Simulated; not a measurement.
## Geometry relaxation of Si₂H₇OF₃ (part 1 of 3)

The run: geometry relaxation of Si₂H₇OF₃. Method and program: RKS PBE0-D4/def2-TZVP.

The geometry is a transition state displaced along its imaginary mode. The reaction was set up to form Si1–O7, H6–F9 and Si2–H8 and to break Si1–Si2, H6–O7 and H8–F9 (atoms counted from 1 in the order of the input); sticks are drawn by distance alone. Figures and captions count atoms from 1; the log counts them from 0 in places.

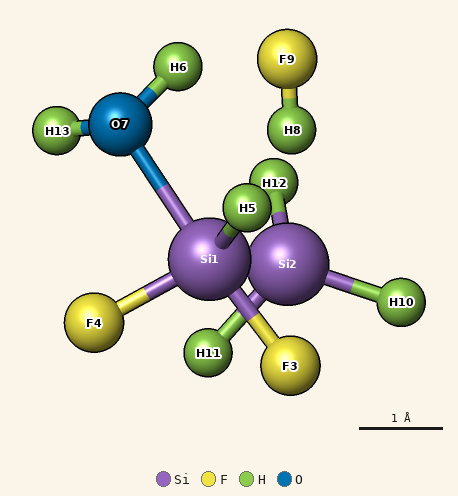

Fig. 1: The starting structure (ball-and-stick view, seen at a tilt; atoms are numbered from 1 in the order of the input).

Results in brief

| quantity | value |
| --- | --- |
| outcome | converged |
| total energy | −26059.3076 eV |
| mean-field energy | −26059.0820 eV |
| dispersion energy | −0.2256 eV |
| SCF solution under orbital rotations | stable |
| largest force (length of the vector) at the end | 0.004 eV/Å |
| dipole moment | 1.87 D |
| hardware | 4 CPU threads and a GPU, shared host |
| wall time | 40 s (CPU time 57 s) |
| peak memory | 0.9 GiB |

The input
```yaml
crystal:
  periodic: [false, false, false]
  atoms:
    - {symbol: Si, position_ang: [-1.138719, 0.157081, -0.267314]}
    - {symbol: Si, position_ang: [1.080775, -0.899189, -0.841569]}
    - {symbol: F, position_ang: [-1.532130, -1.027459, -1.304421]}
    - {symbol: F, position_ang: [-1.349501, 1.406369, -1.245029]}
    - {symbol: H, position_ang: [-2.159459, -0.123887, 0.770082]}
    - {symbol: H, position_ang: [0.115508, 0.903134, 1.690307]}
    - {symbol: O, position_ang: [-0.448516, 1.490512, 1.015311]}
    - {symbol: H, position_ang: [0.471300, -0.614617, 1.034640]}
    - {symbol: F, position_ang: [0.573267, -0.408309, 1.880516]}
    - {symbol: H, position_ang: [0.916832, -2.332768, -1.025294]}
    - {symbol: H, position_ang: [0.938193, -0.139213, -2.077549]}
    - {symbol: H, position_ang: [2.455363, -0.620220, -0.270630]}
    - {symbol: H, position_ang: [0.076887, 2.208566, 0.640952]}
basis:
  gaussian: {orbitals: def2-TZVP}
hamiltonian: {xc: pbe0, dispersion: d4}
relax: {f_tol: 0.005, max_steps: 200}
```

Run as:
```bash
dft run in.yaml --threads 4 --pin off --events-out ev --progress --plain --max-ram 46080MiB --backend cuda --devices 0, --max-vram 37GiB
```

Output
```
Functional definition: PBE0
  name "PBE0"
  cite "Adamo & Barone, J. Chem. Phys. 110, 6158 (1999) doi:10.1063/1.478522"
  cite "Perdew, Burke & Ernzerhof, Phys. Rev. Lett. 77, 3865 (1996) doi:10.1103/PhysRevLett.77.3865"
  parent pbe
  parameter a = 0.25
  parameter kappa = 0.804
  parameter beta = 0.06672455060314922
  exchange = (1 - a)*pbe_x(kappa = kappa, mu = beta*pi^2/3) + a*exact_x
  correlation = pbe_c(beta = beta)
1463 factors; their error is unknown
mean field evaluation 1: about -26051.4540 eV, gradient 6.5e1 eV
mean field evaluation 2: about -26045.0787 eV, gradient 9.2e1 eV
mean field evaluation 4: about -26057.3325 eV, gradient 3.3e0 eV
mean field evaluation 8: about -26057.3496 eV, gradient 6.1e-2 eV
mean field evaluation 16: about -26057.4473 eV, gradient 1.2e-4 eV
mean field -26057.44732178 eV, -957.5935267034 hartree, gradient 3.6e-5 eV, S^2 0.000000; 0 other end points of the search recorded, 0 dependent functions left out
the calculation of the forces begins
reference -26057.44735471 eV, -957.5935279135 hartree; 35, 35 occupied and 205, 205 virtual orbitals, 1463 factors
relax step   1: F+E_penalty+E_count = -26057.68631948 eV  Δ(F+E_penalty+E_count) = +0.000e0 eV  max|allowed force component| = 7.104e0 eV/Å  Δτ_max = 0.0000 Å  (28 SCF iters, accepted)
these checks for a lower state are left out or cut short: starts, cluster_reference, orbital_swaps, neighbouring_geometries, increment
1463 factors; their error is unknown
mean field -26058.14194855 eV, -957.6190537661 hartree, gradient 1.2e-5 eV, S^2 0.000000; 0 other end points of the search recorded, 0 dependent functions left out
[... from here on the field's lines of each further geometry are left out, up to the last ...]
relax step   2: F+E_penalty+E_count = -26058.37861868 eV  Δ(F+E_penalty+E_count) = -6.923e-1 eV  max|allowed force component| = 1.202e0 eV/Å  Δτ_max = 0.1947 Å  (30 SCF iters, accepted)
relax step   3: F+E_penalty+E_count = -26058.62038124 eV  Δ(F+E_penalty+E_count) = -2.418e-1 eV  max|allowed force component| = 1.342e0 eV/Å  Δτ_max = 0.1948 Å  (30 SCF iters, accepted)
relax step   4: F+E_penalty+E_count = -26058.84007003 eV  Δ(F+E_penalty+E_count) = -2.197e-1 eV  max|allowed force component| = 1.165e0 eV/Å  Δτ_max = 0.1999 Å  (36 SCF iters, accepted)
relax step   5: F+E_penalty+E_count = -26058.98596502 eV  Δ(F+E_penalty+E_count) = -1.459e-1 eV  max|allowed force component| = 7.729e-1 eV/Å  Δτ_max = 0.1919 Å  (29 SCF iters, accepted)
relax step   6: F+E_penalty+E_count = -26059.06462778 eV  Δ(F+E_penalty+E_count) = -7.866e-2 eV  max|allowed force component| = 8.483e-1 eV/Å  Δτ_max = 0.1948 Å  (30 SCF iters, accepted)
relax step   7: F+E_penalty+E_count = -26059.12110130 eV  Δ(F+E_penalty+E_count) = -5.647e-2 eV  max|allowed force component| = 9.243e-1 eV/Å  Δτ_max = 0.1942 Å  (30 SCF iters, accepted)
relax step   8: F+E_penalty+E_count = -26059.17387190 eV  Δ(F+E_penalty+E_count) = -5.277e-2 eV  max|allowed force component| = 5.641e-1 eV/Å  Δτ_max = 0.1834 Å  (30 SCF iters, accepted)
relax step   9: F+E_penalty+E_count = -26059.21068812 eV  Δ(F+E_penalty+E_count) = -3.682e-2 eV  max|allowed force component| = 2.322e-1 eV/Å  Δτ_max = 0.2000 Å  (30 SCF iters, accepted)
relax step  10: F+E_penalty+E_count = -26059.21883147 eV  Δ(F+E_penalty+E_count) = -8.143e-3 eV  max|allowed force component| = 5.793e-1 eV/Å  Δτ_max = 0.1849 Å  (29 SCF iters, accepted)
relax step  11: F+E_penalty+E_count = -26059.22705091 eV  Δ(F+E_penalty+E_count) = -8.219e-3 eV  max|allowed force component| = 3.203e-1 eV/Å  Δτ_max = 0.0641 Å  (31 SCF iters, accepted)
relax step  12: F+E_penalty+E_count = -26059.22921242 eV  Δ(F+E_penalty+E_count) = -2.162e-3 eV  max|allowed force component| = 1.710e-1 eV/Å  Δτ_max = 0.0580 Å  (30 SCF iters, accepted)
relax step  13: F+E_penalty+E_count = -26059.23340773 eV  Δ(F+E_penalty+E_count) = -4.195e-3 eV  max|allowed force component| = 2.103e-1 eV/Å  Δτ_max = 0.1354 Å  (29 SCF iters, accepted)
relax step  14: F+E_penalty+E_count = -26059.12002351 eV  Δ(F+E_penalty+E_count) = +1.134e-1 eV  max|allowed force component| = 1.085e0 eV/Å  Δτ_max = 0.2000 Å  (29 SCF iters, rejected (line search))
relax step  15: F+E_penalty+E_count = -26059.24706031 eV  Δ(F+E_penalty+E_count) = -1.365e-2 eV  max|allowed force component| = 1.823e-1 eV/Å  Δτ_max = 0.0996 Å  (30 SCF iters, accepted)
relax step  16: F+E_penalty+E_count = -26059.25927521 eV  Δ(F+E_penalty+E_count) = -1.221e-2 eV  max|allowed force component| = 2.870e-1 eV/Å  Δτ_max = 0.0998 Å  (29 SCF iters, accepted)
relax step  17: F+E_penalty+E_count = -26059.24355702 eV  Δ(F+E_penalty+E_count) = +1.572e-2 eV  max|allowed force component| = 1.462e0 eV/Å  Δτ_max = 0.1458 Å  (29 SCF iters, rejected (line search))
relax step  18: F+E_penalty+E_count = -26059.26815957 eV  Δ(F+E_penalty+E_count) = -8.884e-3 eV  max|allowed force component| = 2.236e-1 eV/Å  Δτ_max = 0.0729 Å  (30 SCF iters, accepted)
relax step  19: F+E_penalty+E_count = -26059.27777876 eV  Δ(F+E_penalty+E_count) = -9.619e-3 eV  max|allowed force component| = 2.285e-1 eV/Å  Δτ_max = 0.0741 Å  (30 SCF iters, accepted)
relax step  20: F+E_penalty+E_count = -26059.28554010 eV  Δ(F+E_penalty+E_count) = -7.761e-3 eV  max|allowed force component| = 5.350e-1 eV/Å  Δτ_max = 0.1097 Å  (29 SCF iters, accepted)
relax step  21: F+E_penalty+E_count = -26059.29322862 eV  Δ(F+E_penalty+E_count) = -7.689e-3 eV  max|allowed force component| = 1.460e-1 eV/Å  Δτ_max = 0.0834 Å  (30 SCF iters, accepted)
relax step  22: F+E_penalty+E_count = -26059.29662219 eV  Δ(F+E_penalty+E_count) = -3.394e-3 eV  max|allowed force component| = 1.840e-1 eV/Å  Δτ_max = 0.1052 Å  (30 SCF iters, accepted)
relax step  23: F+E_penalty+E_count = -26059.30060209 eV  Δ(F+E_penalty+E_count) = -3.980e-3 eV  max|allowed force component| = 2.666e-1 eV/Å  Δτ_max = 0.0918 Å  (30 SCF iters, accepted)
relax step  24: F+E_penalty+E_count = -26059.30343023 eV  Δ(F+E_penalty+E_count) = -2.828e-3 eV  max|allowed force component| = 2.637e-1 eV/Å  Δτ_max = 0.0405 Å  (31 SCF iters, accepted)
relax step  25: F+E_penalty+E_count = -26059.30259017 eV  Δ(F+E_penalty+E_count) = +8.401e-4 eV  max|allowed force component| = 1.495e-1 eV/Å  Δτ_max = 0.0616 Å  (31 SCF iters, rejected (line search))
relax step  26: F+E_penalty+E_count = -26059.30637604 eV  Δ(F+E_penalty+E_count) = -2.946e-3 eV  max|allowed force component| = 4.419e-2 eV/Å  Δτ_max = 0.0308 Å  (31 SCF iters, accepted)
relax step  27: F+E_penalty+E_count = -26059.30687115 eV  Δ(F+E_penalty+E_count) = -4.951e-4 eV  max|allowed force component| = 9.249e-3 eV/Å  Δτ_max = 0.0416 Å  (31 SCF iters, accepted)
relax step  28: F+E_penalty+E_count = -26059.30722625 eV  Δ(F+E_penalty+E_count) = -3.551e-4 eV  max|allowed force component| = 2.499e-2 eV/Å  Δτ_max = 0.0602 Å  (31 SCF iters, accepted)
relax step  29: F+E_penalty+E_count = -26059.30735132 eV  Δ(F+E_penalty+E_count) = -1.251e-4 eV  max|allowed force component| = 3.152e-2 eV/Å  Δτ_max = 0.0352 Å  (31 SCF iters, accepted)
relax step  30: F+E_penalty+E_count = -26059.30749500 eV  Δ(F+E_penalty+E_count) = -1.437e-4 eV  max|allowed force component| = 2.384e-2 eV/Å  Δτ_max = 0.0248 Å  (31 SCF iters, accepted)
relax step  31: F+E_penalty+E_count = -26059.30755611 eV  Δ(F+E_penalty+E_count) = -6.111e-5 eV  max|allowed force component| = 1.223e-2 eV/Å  Δτ_max = 0.0064 Å  (32 SCF iters, accepted)
relax step  32: F+E_penalty+E_count = -26059.30757769 eV  Δ(F+E_penalty+E_count) = -2.158e-5 eV  max|allowed force component| = 7.816e-3 eV/Å  Δτ_max = 0.0053 Å  (32 SCF iters, accepted)
the calculation of the forces begins
reference -26059.08204488 eV, -957.6536016690 hartree; 35, 35 occupied and 205, 205 virtual orbitals, 1463 factors
relax step  33: F+E_penalty+E_count = -26059.30758901 eV  Δ(F+E_penalty+E_count) = -1.131e-5 eV  max|allowed force component| = 3.450e-3 eV/Å  Δτ_max = 0.0042 Å  (23 SCF iters, accepted)
1463 factors; their error is unknown
mean field evaluation 256: about -26059.0820 eV, gradient 5.3e-3 eV
```

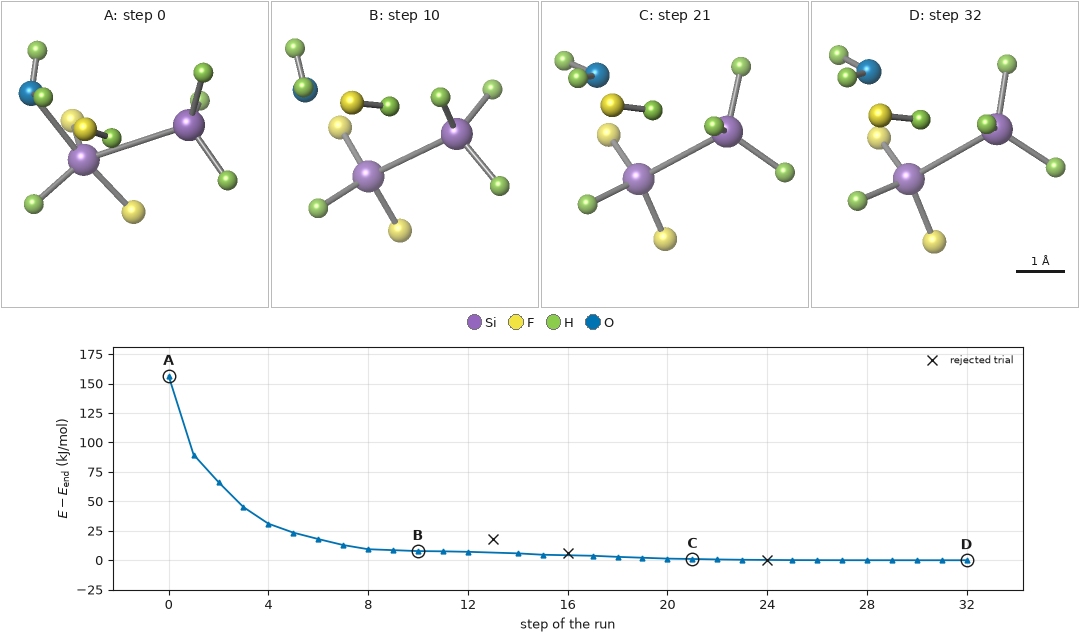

Fig. 2: Frames of the relaxation (ball-and-stick view, seen at a tilt) above the curves, on which the letters mark them (the first geometry is step 0 here and step 1 in the log).

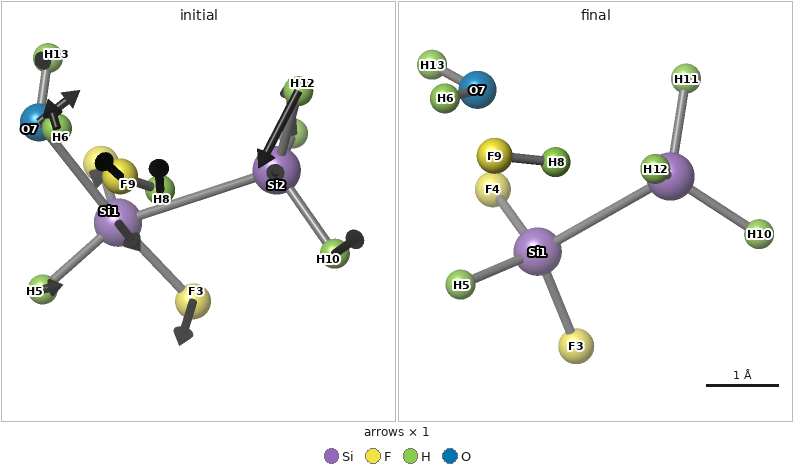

Fig. 3: Before (left) and after (right) the relaxation, at one scale (ball-and-stick view, seen at a tilt). The black arrows give the displacements, at true length. The atom that moves furthest after the best rigid fit is H12 (1.23 Å). By element the largest moves are H 1.23 Å, F 0.84 Å, O 0.74 Å, Si 0.61 Å. Among the contacts that change: Si1–O7 1.975 → 2.688 Å, Si1–Si2 2.524 → 2.342 Å, H6–O7 1.058 → 0.964 Å, H8–F9 0.877 → 0.931 Å. Bonds break: Si1–O7 (1.97 → 2.69 Å). Among the angles that change: Si2–Si1–F3 76.3° → 106.9°, Si1–Si2–H11 83.6° → 112.4°, Si1–Si2–H12 129.4° → 109.3°. Over 32 geometry steps the energy falls by 156.4 kJ/mol. The largest force component goes from 7.1 to 0.0034 eV/Å. The line search rejected the trial steps at points 13, 16, 24 (counted from 0) and went back. (Atoms are counted from 1 in the order of the input.)

```
mean field -26059.08201266 eV, -957.6536004851 hartree, gradient 2.2e-5 eV, S^2 0.000000; 1 other end points of the search recorded, 0 dependent functions left out
the calculation of the forces begins
reference -26059.08204488 eV, -957.6536016690 hartree; 35, 35 occupied and 205, 205 virtual orbitals, 1463 factors
Total energy: -26059.30762122 eV, -957.6618914468 hartree
Atom 0 at    -1.386632    -0.134687    -0.699122 Å, force    -0.002503    -0.001394     0.001507 eV/Å
Atom 1 at     0.809379    -0.864799    -1.060637 Å, force     0.001698    -0.003450    -0.000429 eV/Å
Atom 2 at    -2.344263    -1.100918    -1.544000 Å, force     0.001988     0.001714     0.000876 eV/Å
Atom 3 at    -1.645062     1.313789    -1.323232 Å, force    -0.000344     0.001159    -0.000143 eV/Å
Atom 4 at    -1.906156    -0.180312     0.683232 Å, force     0.001658    -0.000421    -0.002359 eV/Å
Atom 5 at     0.311121     1.342304     1.607035 Å, force    -0.000320    -0.000005    -0.001673 eV/Å
Atom 6 at     0.273720     1.489427     0.654904 Å, force     0.001427    -0.003261     0.002271 eV/Å
Atom 7 at     1.150735    -0.738401     1.845536 Å, force    -0.000929     0.000508     0.001815 eV/Å
Atom 8 at     0.908154    -0.320969     2.641463 Å, force     0.000661    -0.000605    -0.002068 eV/Å
Atom 9 at     0.851470    -2.098024    -1.890710 Å, force     0.000115     0.001991     0.001474 eV/Å
Atom 10 at     1.659980     0.182109    -1.674134 Å, force    -0.001622    -0.000579    -0.000215 eV/Å
Atom 11 at     1.425650    -1.247437     0.251823 Å, force    -0.000670     0.001460    -0.000590 eV/Å
Atom 12 at    -0.108296     2.357918     0.507843 Å, force    -0.001159     0.002882    -0.000468 eV/Å
Dipole moment:     0.271239     0.203796     0.191868 e Å
```

Trajectory as extended XYZ (Å, eV, eV/Å), 33 frames, from step=1 to step=33
```
13
Properties=species:S:1:pos:R:3:forces:R:3 step=1 energy=-26057.68632
Si   -1.1387    0.1571   -0.2673    0.5060  -0.5024  -0.4510
Si    1.0808   -0.8992   -0.8416   -0.0784   0.6917  -0.0884
F    -1.5321   -1.0275   -1.3044   -0.5338  -0.2028  -0.3711
F    -1.3495    1.4064   -1.2450   -0.1063   0.1258   0.0159
H    -2.1595   -0.1239    0.7701    0.1578   0.0928  -0.0627
H     0.1155    0.9031    1.6903   -1.1548   1.5899  -1.4037
O    -0.4485    1.4905    1.0153    0.8250  -0.3240   1.2341
H     0.4713   -0.6146    1.0346   -0.6439  -1.4327  -5.2306
F     0.5733   -0.4083    1.8805    1.2823   0.4776   7.1043
H     0.9168   -2.3328   -1.0253   -0.0314  -0.4919  -0.0932
H     0.9382   -0.1392   -2.0775    0.2156   0.0924  -0.6547
H     2.4554   -0.6202   -0.2706   -0.4068   0.0002  -0.0448
H     0.0769    2.2086    0.6410   -0.0313  -0.1165   0.0459
13
Properties=species:S:1:pos:R:3:forces:R:3 step=2 energy=-26058.37862
Si   -1.1208    0.1350   -0.3127    0.0204  -0.4589  -0.2631
Si    1.0505   -0.8671   -0.9024   -0.0668   0.2403   0.1058
F    -1.6093   -1.0200   -1.3550   -0.2365  -0.0530  -0.1985
F    -1.3613    1.4113   -1.2510    0.0104   0.0987   0.0178
H    -2.1141   -0.1261    0.7532    0.1434  -0.0218  -0.0298
H     0.0974    0.9349    1.7006   -0.8258   1.1648  -1.0543
O    -0.4401    1.4742    1.0055    0.6646  -0.1623   0.9326
H     0.5120   -0.6706    1.1679    0.0112  -0.2596  -0.4475
F     0.6047   -0.3926    2.0720    0.4060  -0.4039   1.2021
H     0.9120   -2.3273   -1.0470   -0.0244  -0.1316  -0.0753
H     0.9982   -0.1562   -2.1945    0.1209  -0.0272  -0.2579
H     2.3899   -0.5926   -0.2744   -0.2534   0.0727   0.0034
H     0.0807    2.1972    0.6379    0.0301  -0.0581   0.0646
```

Hardware used: one NVIDIA H100 GPU, with 4 threads of AMD EPYC 7R13. The machine and GPU were shared, and the program was a development build.
